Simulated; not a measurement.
**CdO (Monteponite, Fm-3m): phonon inputs changed**

Wanted: the effect of changed and faulty phonon settings on CdO (Monteponite, Fm-3m).

Method: DFT PBE+D3(BJ), scalar-relativistic, plane waves, PAW.

### Step 1. The starting structure

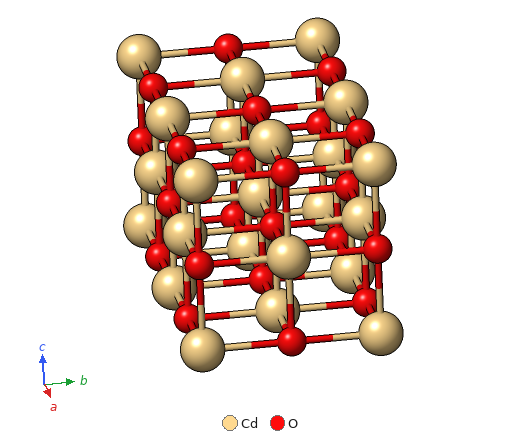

The starting structure, seen slightly off an axis (cadmium orange, oxygen red). 2×1×1 cells are drawn. This picture shows the conventional cell, with its axes. Some periodic images of atoms are drawn too.

### Step 2. Linear response at the zone centre

The cell comes from relaxations at this level that are not shown. The zone centre comes first: it holds the modes that light can see, as far as symmetry allows. No field response is asked, since the mesh shows no gap.

input.yaml

```yaml
crystal:
  lattice:
    - [0.0, 2.3631629372, 2.3631629372]
    - [2.3631629372, 0.0, 2.3631629372]
    - [2.3631629372, 2.3631629372, 0.0]
  atoms:
    - { symbol: Cd, position: [0.0, 0.0, 0.0] }
    - { symbol: O, position: [0.5, 0.5, 0.5] }
kpoints:
  mp_grid: { grid: [16, 16, 16] }
hamiltonian:
  xc: pbe
  dispersion: d3bj
scf:
  occupations: { method: methfessel_paxton, width: 0.15 }
output:
  eigenvalues: true
phonons:
  method: dfpt
```

Launch:

```sh
dft run input.yaml --threads 4 --pin off --max-ram 7168MiB --backend cpu --events-out ev --progress --plain --runs-dir out
```

Numbers of over 12 decimals in the logs are rounded to 6 here.

What it wrote:

```text
Engine: dft, aarch64-unknown-linux-gnu
Pseudopotentials: kind: paw
Pseudopotential: Cd, paw, valence charge 20, recommended cutoff 420 eV (normal), Cd.paw
Pseudopotential: O, paw, valence charge 6, recommended cutoff 420 eV (normal), O.paw
Functional definition: PBE
  parameter kappa = 0.804
  parameter beta = 0.066725
  exchange = pbe_x(kappa = kappa, mu = beta*pi^2/3)
  correlation = pbe_c(beta = beta)
Crystal: 2 atoms, lattice volume = 26.394 Å³
Basis set: ecut = 420 eV, 531 PW (Γ), exchange–correlation on 48×48×48 points (8 copies of the dense FFT grid, shifted against one another)
Bands: 17, of which v1, the nominal top of the filled ones, is band 13 counted from 1 (12 counted from 0)
Symmetry: 48 space group operations
k-points: 349 of 4096 (irreducible under 8 space group operations, time reversal used)
Non-local potential: Cd, projectors of the file, l = 0: 3, l = 1: 2, l = 2: 2, l = 3: 1
Non-local potential: O, projectors of the file, l = 0: 2, l = 1: 2, l = 2: 1
PAW form: soft (Blöchl's): semilocal exchange-correlation on the pseudo side does not see the compensation charge
PAW one-centre angular grid: Cd, 590 points (default); XC on 64 Gauss nodes
PAW one-centre angular grid: O, 110 points (default); XC on 64 Gauss nodes
Initial density: superposition of atomic densities (neutral atoms: chi_scale 0, normalization atom), corrected by the library's trained network
Initial wavefunctions: pseudopotential atomic-orbital guess
Functional: x = pbe(κ = 0.804, μ = 0.219515), c = pbe(β = 0.066725)
SCF iter   1: F=—  HF=-8822.009626 eV  |F-HF|=—  |Δ(HF+E_count)|=         —  Δρ=1.05e-3  dr2=1.58e-4  ethr=1.77e-3  ⟨swp⟩=4.4  Hψ=25161  notcnv=0
preconditioner: auto → none  [insulator: Δε(μ)=0.097 eV  Ē_g=15.312 eV  σ=0.150 eV  W_gap=0.51  n_scr=14 (ndim 8)  ℏωp=30.7 eV  f_vac=0.002  D(μ)=0.23/eV (n_scr^D=0)  ε∞_Penn≈5.0]
SCF iter   2: F=—  HF=-8822.010014 eV  |F-HF|=—  |Δ(HF+E_count)|=   3.87e-4  S|Δr|=    0.00e0  Δρ=3.40e-4  dr2=7.09e-6  ethr=6.08e-7  ⟨swp⟩=2.7  Hψ=12992  notcnv=0
SCF iter   3: F=—  HF=-8822.010052 eV  |F-HF|=—  |Δ(HF+E_count)|=   3.88e-5  S|Δr|=    0.00e0  Δρ=1.54e-4  dr2=1.48e-6  ethr=2.73e-8  ⟨swp⟩=2.1  Hψ=9263  notcnv=0
SCF iter   4: F=—  HF=-8822.010055 eV  |F-HF|=—  |Δ(HF+E_count)|=   2.99e-6  S|Δr|=    0.00e0  Δρ=1.15e-5  dr2=1.79e-8  ethr=5.69e-9  ⟨swp⟩=2.0  Hψ=9076  notcnv=0
SCF iter   5: F=—  HF=-8822.010055 eV  |F-HF|=—  |Δ(HF+E_count)|=   2.29e-8  S|Δr|=    0.00e0  Δρ=2.21e-6  dr2=5.56e-10  ethr=6.89e-11  ⟨swp⟩=2.1  Hψ=8904  notcnv=0
SCF iter   6: F=—  HF=-8822.010055 eV  |F-HF|=—  |Δ(HF+E_count)|=  8.44e-10  S|Δr|=    0.00e0  Δρ=4.17e-7  dr2=4.39e-11  ethr=2.14e-12  ⟨swp⟩=2.0  Hψ=9066  notcnv=0
SCF iter   7: F=-8822.010055 eV  HF=-8822.010055 eV  |F-HF|=0.00e0  |Δ(HF+E_count)|=  1.82e-12  S|Δr|=    0.00e0  Δρ=2.08e-8  dr2=6.85e-14  ethr=1.00e-12  ⟨swp⟩=5.0  Hψ=20519  notcnv=0
SCF 1 converged in 7 iterations: F = -8822.010055 eV  dr2 = 6.85e-14
  greatest PAW one-centre occupation: 1.000 electrons in one spin orbital (limit 2), on the Cd atom at site 0 (counted from 0), in its partial waves of l = 1
DFPT response loops at Γ: preconditioner auto → Kerker (q_TF=auto, 2.721 Å⁻¹) (partly filled bands, converged f_vac=0.002); β = 1.00, the filter's whole step (`scf.mixing.beta` (0.50) is not read by the response loops under this deck's `scf.mixing.preconditioner`; to damp them name `kerker` or `kerker_dos`, under which they read `scf.mixing.beta`, and type it under 1.00, their step now; both keys bind the ground state too); Broyden in place of MSR1
SCF converged after 7 iterations
Stability not checked: this state was not tested for a lower state beside it, because cold or Methfessel-Paxton smearing, or corrected tetrahedra, fill the levels in a way that the test cannot read (fill_not_monotonic; see scf.lower_state_search)
Free energy (F): -8822.010055 eV
Harris-Foulkes:  -8822.010055 eV  (|F-HF|=0.00e0)
Internal energy: -8822.011839 eV  (E = F + TS)
E sigma→0 (E₀):  -8822.010501 eV
Entropy (-TS):   0.001784 eV (0.892 meV/atom)
Fermi energy:    12.381753 eV
--- Per-component energies (eV) ---
  E_band       = -359.935681
  E_kinetic    = 679.521977
  E_local      = -3066.792734  (includes V_loc(G=0)·N_el)
  E_nonlocal   = 83.817821
  E_hartree    = 1418.812952
  E_xc         = -250.161945
  E_vxc        = -315.360921  (∫ρ·V_xc dr)
  E_paw        = -4243.059515  (= ΣΔE_a)
  E_vpaw       = -578.750096  (= ΣTr[D̂ρ^β])
  E_aug_tail   = 0.002352  (compensation charges beyond the density's cutoff)
  E_ewald      = -3443.574814
  E_disp       = -0.577934  (pairwise vdW)
  E_smearing   = 0.001784  (= −TS)
  E_closure    = 0.000000  (closes the sum)
  Σ components = -8822.010055   (vs F -8822.010055, Δ=0.00e0)
--- Band table (eV; the first three rows and the last of 349) ---
  k-point 0: bands = [... 9 lower, 5.9732, 11.0561, 11.0561, 11.0561, 11.9080, 26.8579, 29.2682, 29.2682]
  k-point 1: bands = [... 9 lower, 5.9448, 10.5774, 11.1094, 11.1094, 12.4435, 26.4263, 28.6771, 28.8633]
  k-point 2: bands = [... 9 lower, 5.8901, 9.9186, 11.2583, 11.2583, 13.2759, 25.2490, 28.0105, 28.0105]
  k-point 348: bands = [... 9 lower, 6.5329, 9.4433, 9.4433, 10.5185, 18.2678, 21.2019, 21.2019, 22.9900]
--- Phonons (Γ-DFPT): 2 representative perturbations + reference, on 349 of 4096 k-points (Σ response iterations 8) ---
  k mesh reduced under 8 symmetry operations, with k and −k counted as one. Each operation leaves every solved perturbation unchanged. A smaller set is not used because it would not reduce the number of displacements times k-points to solve
  ASR residual: 6.164e-6 → 0.000e0 eV/Å²; symmetrization residual: 5.224e-7 eV/Å²
  pairwise dispersion correction: d3bj (s6 = 1.0, s8 = 0.7875, a1 = 0.4289, a2_bohr = 4.4407), with the weights of each atom's references fixed at the reference crystal's, and the forces and stress that the weights' published response gives there kept as a pressure on the atom's counted neighbours (hamiltonian.dispersion)
  ASR residual per site (eV/Å²): 5.33e-6 6.16e-6
  Γ frequencies (cm⁻¹): 0.00 0.00 0.00 248.51 248.51 248.51
  non-analytic LO–TO correction: not included (Born effective charges unavailable; polar crystals: no LO–TO splitting at Γ)
```

The job ended after 20 s (4 threads of Arm Neoverse N1, shared host; peak memory 0.67 GiB; 72 s of CPU time).

In the SCF lines HF is the Harris–Foulkes energy and dr2 the Hartree energy of the density residual, in eV; the loop may stop once dr2 is under the threshold and the program's other checks hold. Hψ counts applications of the Hamiltonian.

This step gave:

```yaml
volume_per_atom: 13.20 Å³
gap_on_the_k_mesh: 0 eV
sum_rule_residual_before_enforcement: 6.16e-6 eV/Å²
point_group: m-3m
highest_optical_mode_at_the_zone_centre_no_lo_to_term: 248.5 cm⁻¹
lowest_optical_zone_centre_mode: 248.5 cm⁻¹
```

Patterns of degenerate modes are one choice out of their space. The modes at Γ (shares of kinetic energy by element, %):

| mode | frequency (cm⁻¹) | symmetry | Cd % | O % |
| --- | --- | --- | --- | --- |
| 1 | 0.0 | acoustic | 88 | 12 |
| 2 | 0.0 | acoustic | 88 | 12 |
| 3 | 0.0 | acoustic | 88 | 12 |
| 4 | 248.5 | T1u | 12 | 88 |
| 5 | 248.5 | T1u | 12 | 88 |
| 6 | 248.5 | T1u | 12 | 88 |

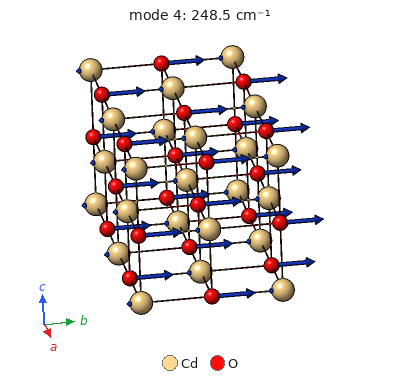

Displacement patterns of mode 4 at Γ; arrows are exaggerated. 2×1×1 conventional cells are drawn. Some periodic images of atoms are drawn too.

Before it was imposed, the acoustic sum rule was missed by 6.2e-6 eV/Å². Small misses are needed for a sound result but don't prove that mesh and cutoff are converged. The lowest optical mode is real, 249 cm⁻¹.

### Step 3. Response at finite wavevector

Stability and thermal properties need the whole zone. Linear response on a 4×4×4 q mesh gives force constants as far as a supercell of that size would.

input.yaml, as its differences from that of step 2:

```diff
@@ -19 +19,8 @@
   method: dfpt
+  qmesh: [4, 4, 4]
+  temperatures: { t_max: 1000, t_step: 50 }
+  qpath:
+    path:
+      - [[0.0, 0.0, 0.0], [0.5, 0.0, 0.5], [0.625, 0.25, 0.625]]
+      - [[0.375, 0.375, 0.75], [0.0, 0.0, 0.0], [0.5, 0.5, 0.5], [0.5, 0.25, 0.75], [0.5, 0.0, 0.5]]
+    npoints: 10
```

What it wrote:

```text
[...]
Crystal: 2 atoms, lattice volume = 26.394 Å³
Basis set: ecut = 420 eV, 531 PW (Γ), exchange–correlation on 48×48×48 points (8 copies of the dense FFT grid, shifted against one another)
Bands: 17, of which v1, the nominal top of the filled ones, is band 13 counted from 1 (12 counted from 0)
Symmetry: 48 space group operations
k-points: 145 of 4096
[...]
SCF iter   1: F=—  HF=-8822.009622 eV  |F-HF|=—  |Δ(HF+E_count)|=         —  Δρ=1.05e-3  dr2=1.58e-4  ethr=1.77e-3  ⟨swp⟩=4.4  Hψ=10446  notcnv=0
[...]
SCF iter   7: F=-8822.010055 eV  HF=-8822.010055 eV  |F-HF|=1.82e-12  |Δ(HF+E_count)|=  3.64e-12  S|Δr|=    0.00e0  Δρ=2.07e-8  dr2=6.78e-14  ethr=1.00e-12  ⟨swp⟩=5.0  Hψ=8543  notcnv=0
SCF 1 converged in 7 iterations: F = -8822.010055 eV  dr2 = 6.78e-14
[...]
iter 1 solved again at ethr=8.15e-9 eV; its pass at ethr=3.10e-3 eV (dr2=2.12e-6 eV) is discarded
SCF iter   1: F=—  HF=-8822.010056 eV  |F-HF|=—  |Δ(HF+E_count)|=         —  Δρ=8.34e-8  dr2=1.32e-12  ethr=8.15e-9  ⟨swp⟩=3.2  Hψ=17249  notcnv=0
eigensolver tolerance schedule: the retry pair's looser diagonalisation over-reported the residual by 1605214.77 of it (diagonalisation noise at an unbounded share of the residual, at the tolerance the schedule requests for it); recorded, not acted on — ethr = c·dr2/N_el stays at c = 1.0e-1
[...]
SCF iter   2: F=-8822.010055 eV  HF=-8822.010055 eV  |F-HF|=1.82e-12  |Δ(HF+E_count)|=   1.83e-9  S|Δr|=    0.00e0  Δρ=4.76e-8  dr2=3.97e-13  ethr=1.00e-12  ⟨swp⟩=5.2  Hψ=9417  notcnv=0
SCF 2 converged in 2 iterations: F = -8822.010055 eV  dr2 = 3.97e-13
phonons: the bands overlap, so this run is a metal and interpolates without the dipole-dipole term. If the crystal is really an insulator or semiconductor, its LO-TO splitting is missing
NSCF: frozen V_eff on 145 k-points
[...]
DFPT response loops at q = (0, 0, 0) (fractional): preconditioner auto → Kerker (q_TF=auto, 2.721 Å⁻¹) (partly filled bands, converged f_vac=0.002); β = 1.00, the filter's whole step (`scf.mixing.beta` (0.50) is not read by the response loops under this deck's `scf.mixing.preconditioner`; to damp them name `kerker` or `kerker_dos`, under which they read `scf.mixing.beta`, and type it under 1.00, their step now; both keys bind the ground state too); Broyden in place of MSR1
[...]
SCF converged after 7 iterations
[...]
Free energy (F): -8822.010055 eV
[...]
Internal energy: -8822.011839 eV  (E = F + TS)
E sigma→0 (E₀):  -8822.010501 eV
Entropy (-TS):   0.001784 eV (0.892 meV/atom)
Fermi energy:    12.381753 eV
[...]
--- Band table (eV; the first three rows and the last of 145) ---
  k-point 0: bands = [... 9 lower, 5.9732, 11.0561, 11.0561, 11.0561, 11.9080, 26.8579, 29.2682, 29.2682]
  k-point 1: bands = [... 9 lower, 5.9448, 10.5774, 11.1094, 11.1094, 12.4435, 26.4263, 28.6771, 28.8633]
  k-point 2: bands = [... 9 lower, 5.8901, 9.9186, 11.2583, 11.2583, 13.2759, 25.2490, 28.0105, 28.0105]
  k-point 144: bands = [... 9 lower, 6.5329, 9.4433, 9.4433, 10.5185, 18.2678, 21.2019, 21.2019, 22.9900]
--- Phonons (Γ-DFPT): 2 representative perturbations + reference (Σ response iterations 8) ---
  ASR residual: 5.998e-6 → 0.000e0 eV/Å²; symmetrization residual: 6.321e-7 eV/Å²
[...]
ASR residual per site (eV/Å²): 5.12e-6 6.00e-6
  Γ frequencies (cm⁻¹): 0.00 0.00 0.00 248.51 248.51 248.51
--- Phonons (arbitrary-q DFPT): 8 irreducible q on the 4×4×4 mesh ---
  q = [0.0000, 0.0000, 0.0000] (star 1, of the zone-centre solve; hermiticity 3.97e-7, symmetrization 3.51e-12): -0.00 -0.00 0.00 248.51 248.51 248.51
  q = [0.0000, 0.0000, 0.2500] (star 8, 2 solved perturbations on 2176 of 4096 k-point pairs; hermiticity 2.17e-7, symmetrization 9.89e-13): 68.99 68.99 139.05 231.47 231.47 439.58
[...]
q = [0.0000, 0.2500, 0.2500] (star 6, 4 solved perturbations in 3616 linear systems a pass and spin channel, the states on 1160 of 4096 k-point pairs; hermiticity 4.10e-7, symmetrization 2.75e-13): 69.75 69.75 142.58 282.30 282.30 381.92
[...]
sum rule: each row above includes the acoustic sum rule's correction from the zone centre's row sums; it moved no ω² by more than (0.32 cm⁻¹)²
  mesh force constants: q→R imaginary residual 3.38e-18; ASR residual 5.998e-6 → 0.000e0 eV/Å²; symmetrization residual 7.105e-15 eV/Å²
  interpolated dispersion: 62 rows × 6 modes
  density of states and harmonic sums: on the 24×24×24 q-mesh, interpolated from the force constants of a 4×4×4 supercell (no non-analytic term)
  largest difference from the sums on the solved wave vectors: F 1.13e-2 eV, S 1.54e-5 and C_V 4.02e-6 eV/K
  zero-point energy: 0.080371 eV/cell   skipped modes (ω ≤ 0): 3   left out of the sums: 3.62e-5 of the cell's modes: C_V's classical limit lies that fraction below 3 k_B per atom; for a crystal, a wire or a layer, F and S can be off by more, and a phonons.interpolated_qmesh denser along its periods is the remedy for the sampling
```

Wall time 15 min (4 threads); peak memory 4.1 GiB.

This step gave:

```
sum-rule residual before enforcement                    : 6.00e-6 eV/Å²
lowest frequency on the path                            : 0 cm⁻¹
highest frequency on the path or at a solved wavevector : 453.8 cm⁻¹
mean frequency                                          : 216.1 cm⁻¹
Debye temperature (second moment)                       : 453 K
logarithmic mean frequency                              : 185.5 cm⁻¹
lowest mode on the q mesh (acoustic modes at Γ apart)   : 68.99 cm⁻¹
zero-point energy per atom                              : 40.19 meV
heat capacity at 300 K                                  : 22.42 J/(mol atoms K)
vibrational entropy at 300 K                            : 29.20 J/(mol atoms K)
```

Frequencies (cm⁻¹) solved at each irreducible wavevector; negative means imaginary. Frequencies by wavevector, by row:

| q in reciprocal lattice units | star | mode 1 | mode 2 | mode 3 | mode 4 | mode 5 | mode 6 |
| --- | --- | --- | --- | --- | --- | --- | --- |
| 0 0 0 | 1 | 0 | 0 | 0 | 248.5 | 248.5 | 248.5 |
| 0 0 0.25 | 8 | 69 | 69 | 139.1 | 231.5 | 231.5 | 439.6 |
| 0 0 -0.5 | 4 | 104 | 104 | 198.2 | 198.2 | 201.9 | 429.3 |
| 0 0.25 0.25 | 6 | 69.8 | 69.8 | 142.6 | 282.3 | 282.3 | 381.9 |
| 0 0.25 -0.5 | 24 | 95.4 | 117.8 | 164.5 | 267.1 | 300.4 | 398.6 |
| 0 0.25 -0.25 | 12 | 103.4 | 104.6 | 169.9 | 203.2 | 319.3 | 405.7 |
| 0 -0.5 -0.5 | 3 | 92.6 | 92.6 | 147.2 | 309.7 | 309.7 | 378.2 |
| 0.25 -0.5 -0.25 | 6 | 125.7 | 125.7 | 133.3 | 319.4 | 348.1 | 348.1 |

Symmetry leaves 8 wavevectors to solve. The lowest mode among them, the acoustic zeros apart, lies at q = (0, 0, 0.25) and is real, 69.0 cm⁻¹.

### Step 4. Test: a smaller cell

The change under test: a smaller cell. A smaller cell should stiffen most modes. Against the base run the input also has a 2×2×2 q mesh and a cap on SCF iterations.

input.yaml, as its differences from that of step 3:

```diff
@@ -2,5 +2,5 @@
   lattice:
-    - [0.0, 2.3631629372, 2.3631629372]
-    - [2.3631629372, 0.0, 2.3631629372]
-    - [2.3631629372, 2.3631629372, 0.0]
+    - [0.0, 2.2450047904, 2.2450047904]
+    - [2.2450047904, 0.0, 2.2450047904]
+    - [2.2450047904, 2.2450047904, 0.0]
   atoms:
@@ -15,2 +15,3 @@
   occupations: { method: methfessel_paxton, width: 0.15 }
+  max_iter: 100
 output:
@@ -19,3 +20,3 @@
   method: dfpt
-  qmesh: [4, 4, 4]
+  qmesh: [2, 2, 2]
   temperatures: { t_max: 1000, t_step: 50 }
```

What it wrote:

```text
[...]
Crystal: 2 atoms, lattice volume = 22.630 Å³
Basis set: ecut = 420 eV, 459 PW (Γ), exchange–correlation on 48×48×48 points (8 copies of the dense FFT grid, shifted against one another)
Bands: 17, of which v1, the nominal top of the filled ones, is band 13 counted from 1 (12 counted from 0)
Symmetry: 48 space group operations
k-points: 145 of 4096
[...]
SCF iter   1: F=—  HF=-8821.706243 eV  |F-HF|=—  |Δ(HF+E_count)|=         —  Δρ=2.33e-3  dr2=8.47e-4  ethr=1.77e-3  ⟨swp⟩=4.4  Hψ=10344  notcnv=0
[...]
SCF iter   7: F=-8821.706335 eV  HF=-8821.706335 eV  |F-HF|=1.82e-12  |Δ(HF+E_count)|=  1.04e-10  S|Δr|=    0.00e0  Δρ=6.44e-8  dr2=4.01e-13  ethr=1.00e-12  ⟨swp⟩=5.0  Hψ=9790  notcnv=0
SCF 1 converged in 7 iterations: F = -8821.706335 eV  dr2 = 4.01e-13
[...]
SCF iter   2: F=-8821.706335 eV  HF=-8821.706335 eV  |F-HF|=1.82e-12  |Δ(HF+E_count)|=  1.02e-10  S|Δr|=    0.00e0  Δρ=6.22e-8  dr2=4.26e-13  ethr=1.00e-12  ⟨swp⟩=5.2  Hψ=9320  notcnv=0
SCF 2 converged in 2 iterations: F = -8821.706335 eV  dr2 = 4.26e-13
[...]
SCF converged after 7 iterations
[...]
Free energy (F): -8821.706335 eV
[...]
Internal energy: -8821.707519 eV  (E = F + TS)
E sigma→0 (E₀):  -8821.706631 eV
Entropy (-TS):   0.001184 eV (0.592 meV/atom)
Fermi energy:    15.725135 eV
[...]
--- Band table (eV; the first three rows and the last of 145) ---
  k-point 0: bands = [... 9 lower, 9.0240, 13.7045, 13.7045, 13.7045, 15.5608, 30.1709, 33.6771, 33.6771]
  k-point 1: bands = [... 9 lower, 8.9733, 13.3234, 13.7936, 13.7936, 16.0082, 29.8908, 33.2242, 33.4082]
  k-point 2: bands = [... 9 lower, 8.8851, 12.6650, 14.0361, 14.0361, 16.8704, 29.0020, 32.6312, 32.6312]
  k-point 144: bands = [... 9 lower, 9.9340, 12.0215, 12.0215, 13.5265, 22.5621, 25.0807, 25.0807, 27.3981]
[...]
ASR residual: 4.645e-5 → 0.000e0 eV/Å²; symmetrization residual: 4.855e-7 eV/Å²
[...]
ASR residual per site (eV/Å²): 5.20e-6 4.65e-5
  Γ frequencies (cm⁻¹): 0.00 0.00 0.00 373.89 373.89 373.89
--- Phonons (arbitrary-q DFPT): 3 irreducible q on the 2×2×2 mesh ---
[...]
interpolated dispersion: 62 rows × 6 modes
[...]
```

Elapsed: 1.7 min, on 4 threads; peak memory 1.3 GiB; 6.3 min of CPU time.

The run finished. A setting was moved off its sound value on purpose, so it serves as a test and not as the result.

The fault put into the input: a cell 5 % too short on each side.

(Part 1 of 2 ends here.)

[Logs are printed without paths, hosts, clocks, repeated set-up lines and the standing remarks that a program may print on its own settings, such as how far it seeks lower states.]

[Hosts, paths, dates, database ids (printed as entryN), source tags and the programs' standing remarks are cut or masked in the printed files.]
